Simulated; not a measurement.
# AlAsH₄+ (doublet): inputs that go wrong

2 inputs are run for AlAsH₄+ (doublet) as typed; the log has to tell whether the result can be used and what must change.

Computed with an electronic-structure code, Gaussian basis. Level: the settings change from run to run.

25 further runs of the same task are left out: 1 for a known fault of the program, 13 that didn't finish, 11 set aside as unsound or not needed.

**1. What is computed**

The geometry is a PBE0/def2-TZVP stationary point (not a proven minimum) of the parent state, kept for this charge and spin. No spin-orbit coupling is included. The filled d shell of As may be among the frozen orbitals whatever the setting's name suggests; the logs give the count.

6 atoms, charge 1, spin multiplicity 2.

Atoms are counted from 1 here; the program's logs count them from 0.

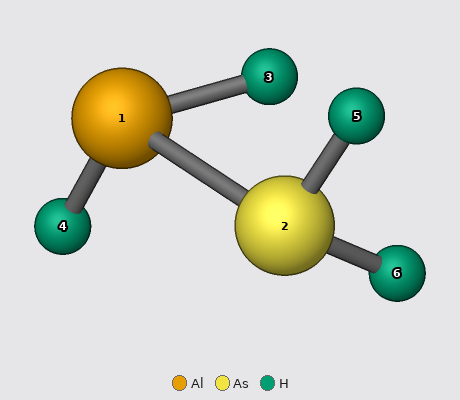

The geometry (aluminium amber, arsenic yellow, hydrogen teal); atoms are numbered from 1 in the order of the file.

**2. Attempt 1**

File in.yaml:

```yaml
crystal:
  periodic: [false, false, false]
  atoms:
    - {symbol: Al, position_ang: [0.058135, 0.092227, 1.881599]}
    - {symbol: As, position_ang: [0.016062, -0.047512, -0.695616]}
    - {symbol: H, position_ang: [-1.091638, 1.087023, 1.230058]}
    - {symbol: H, position_ang: [-0.486338, -1.297543, 2.448035]}
    - {symbol: H, position_ang: [0.248803, 1.377499, -1.155199]}
    - {symbol: H, position_ang: [-1.420944, -0.104175, -1.185263]}
basis:
  gaussian: {orbitals: STO-3G}
total_charge: 1
magnetization: {spin_polarized: false, initial_magnetization: 1}
correlation: {method: sc_nevpt2, electrons: all, active_space: {window: {electrons: 1, orbitals: 3}}}
output: {forces: true}
```

The run is started by

```console
$ dft run in.yaml --threads 1 --pin off --events-out ev --progress --plain --max-ram 2393MiB
```

Output:

```text
Functional definition: HF
  name "HF"
  cite "Fock, Z. Phys. 61, 126 (1930) doi:10.1007/BF01340294"
  parent pbe
  exchange = exact_x
  correlation = 0
325 factors; integrals over basis functions are off by at most 4.1e-5 eV
mean field evaluation 1: about -66676.3141 eV, gradient 1.4e1 eV
mean field evaluation 2: about -66676.3227 eV, gradient 1.4e1 eV
mean field evaluation 4: about -66677.7354 eV, gradient 1.3e0 eV
mean field evaluation 8: about -66677.7732 eV, gradient 9.2e-3 eV
mean field -66677.77318261 eV, -2450.3629686431 hartree, gradient 8.1e-6 eV, S^2 0.750000; 0 other end points of the search recorded, 0 dependent functions left out
reference -66677.77318261 eV, -2450.3629686431 hartree; 25, 24 occupied and 6, 7 virtual orbitals, 325 factors
state -66677.77318261 eV, -2450.3629686431 hartree
state -66677.77318261 eV, -2450.3629686431 hartree; corrected -66679.70326474 eV, -2450.4338978528 hartree
WARN: 2 active orbitals are nearly empty or full. The corrections depend on them more than the energy does, and are more stable in an active space without them
the calculation of the forces begins
Error: an active orbital is full or empty, and SC-NEVPT2 has no forces then: leave it out of the active space
```

Wall time 0.48 s (1 thread of Arm Neoverse V2, shared host).

**Diagnosis.** The run stopped with an error. It says: «an active orbital is full or empty, and SC-NEVPT2 has no forces then: leave it out of the active space». Cure: drop the forces, or choose an active space whose orbitals are all partly filled.

**3. Attempt 2**

File in.yaml:

```yaml
crystal:
  periodic: [false, false, false]
  atoms:
    - {symbol: Al, position_ang: [0.058135, 0.092227, 1.881599]}
    - {symbol: As, position_ang: [0.016062, -0.047512, -0.695616]}
    - {symbol: H, position_ang: [-1.091638, 1.087023, 1.230058]}
    - {symbol: H, position_ang: [-0.486338, -1.297543, 2.448035]}
    - {symbol: H, position_ang: [0.248803, 1.377499, -1.155199]}
    - {symbol: H, position_ang: [-1.420944, -0.104175, -1.185263]}
basis:
  gaussian: {orbitals: STO-3G}
total_charge: 1
magnetization: {spin_polarized: false, initial_magnetization: 1}
hamiltonian: {xc: pbe0}
correlation: {method: sc_nevpt2, electrons: valence, active_space: {window: {electrons: 3, orbitals: 3}}}
scf: {lower_state_search: off}
```

Launched as before.

Output:

```text
Error: invalid value for `correlation.active_space`: it starts from restricted Hartree–Fock orbitals; set hamiltonian.xc: hf without magnetization.spin_polarized
```

Wall time 0.03 s (1 thread of Arm Neoverse V2, shared host).

Diagnosis: The run was refused. An active space is asked on a functional's orbitals. To mend it, start from Hartree-Fock.

**4. How the runs ended**

| attempt | level | ended | cause | time |
| --- | --- | --- | --- | --- |
| 1 | NEVPT2(1,3)/STO-3G | stopped by an error | an active orbital is full or empty, and SC-NEVPT2 has no forces then: leave it out of the active space | 0.48 s |
| 2 | NEVPT2(3,3)/STO-3G | refused | an active space is asked on a functional's orbitals | 0.03 s |

1 stopped by an error, 1 refused.
